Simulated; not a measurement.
# Bi₂Se₃: electron bands

Paraguanajuatite (Bi₂Se₃) in the trigonal space group R3̄m, with a = 4.130 Å and c = 28.615 Å. These bands were computed with PBEsol (a plane-wave cutoff of 420 eV and 12 × 12 × 12 k-points). Dots are the computed points. Zero is the top of the valence band.

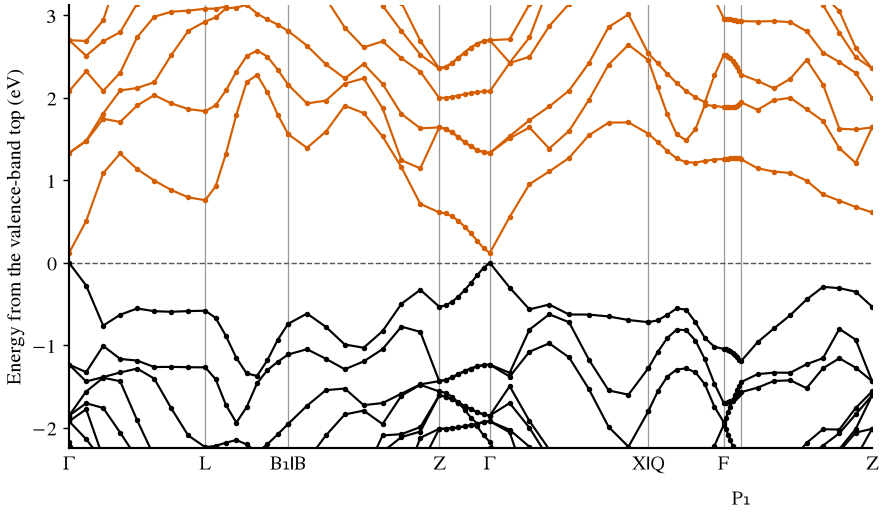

**Where on the path does the valence band peak?** At Γ.

**Where does the lowest empty state lie?** At Γ.

**Is the gap on this path direct, and how large is it?** Direct, 0.12 eV.

Spin–orbit coupling is left out; with Bi in the crystal it would split and shift some of these bands, gaps included.

Measured cost of the runs behind these results (PBEsol, Bi2Se3, 5 atoms, k-mesh 12×12×12, cutoff 420 eV), all on 1 × NVIDIA GB200 with 16 threads of Arm Neoverse V2, shared host:

| run | dense mesh | wall time |
| --- | --- | --- |
| cell relaxation | – | 6.8 s |
| SCF, dense-mesh levels and bands, from a saved state | 12×12×12 | 2.6 s |
